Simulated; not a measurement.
# Neighbours in Be, shell by shell

Be, hexagonal, space group P6₃/mmc (No. 194), with a = 2.258 Å and c = 3.568 Å. Cell and atoms were relaxed with PBEsol.

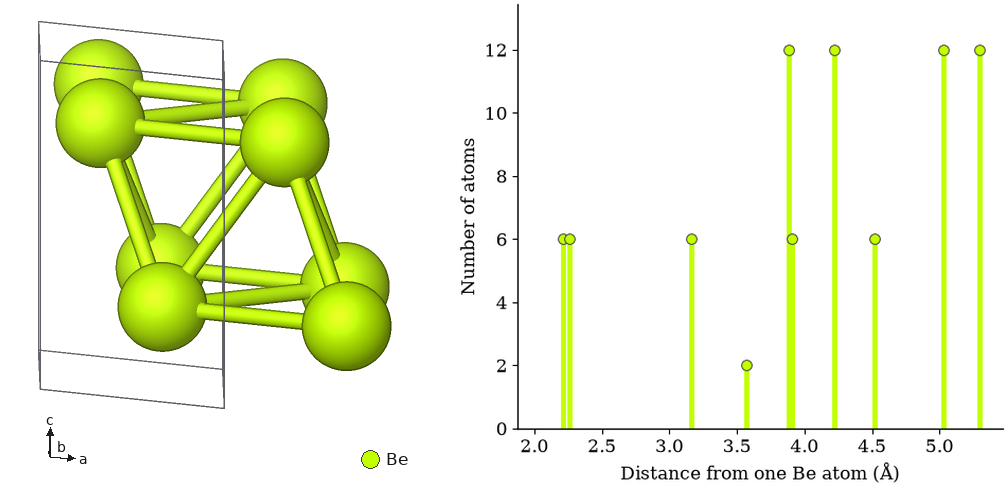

Counting outward from one Be, the atoms come in shells: 6 Be at 2.21 Å, 6 Be at 2.26 Å, 6 Be at 3.16 Å and 2 Be at 3.57 Å. A pair distribution function has its peaks at these distances, each broadened by the atoms' motion.

| distance (Å) | element | atoms |
| --- | --- | --- |
| 2.209 | Be | 6 |
| 2.258 | Be | 6 |
| 3.159 | Be | 6 |
| 3.568 | Be | 2 |
| 3.883 | Be | 12 |
| 3.911 | Be | 6 |
| 4.222 | Be | 12 |
| 4.516 | Be | 6 |
| 5.027 | Be | 12 |
| 5.294 | Be | 12 |
